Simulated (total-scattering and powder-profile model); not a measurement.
# Reading crystallite size from peak widths: GaSe

GaSe (space group R3m, No. 160), a = 3.774 Å and c = 26.114 Å (computed by DFT). The lines were simulated for Cu Kα₁ radiation with everything equal but the crystallites: large ones, ones of 50 nm and 8 nm, and ones with a microstrain of 0.4 %. The left panel shows the shape that the simulation gives one line, without its neighbours; the right one shows the widths of all lines.

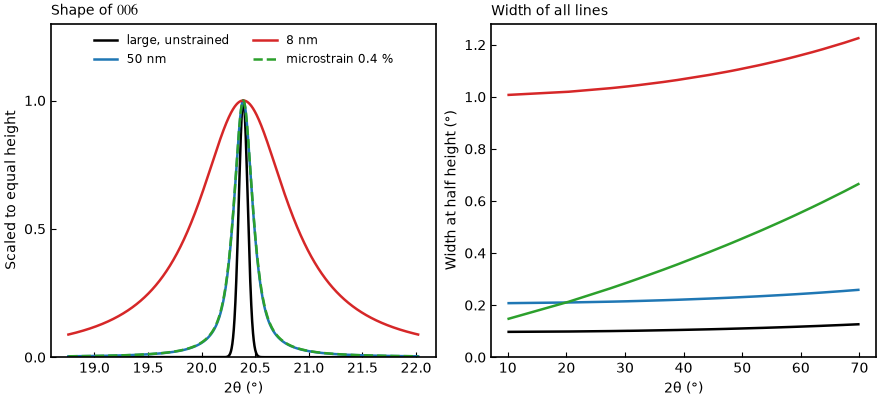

(006) at 20.4° is 0.099° wide for large, unstrained crystallites, which is the instrument's share, and 1.019° for crystallites of 8 nm. Scherrer's formula D = 0.9λ/(β cos θ), with the difference of 0.921° as β, gives 8.8 nm against the 8 nm put in; the two widths don't simply add, since the instrument's part is Gaussian and that of the size Lorentzian. Microstrain, a spread of the lattice constants, broadens lines by 4ε tan θ and so acts most at high angles (0.148° to 0.665° wide over this range at 0.4 %), while the size broadens them by 1/cos θ, nearly evenly at low angles. That difference tells the two apart.
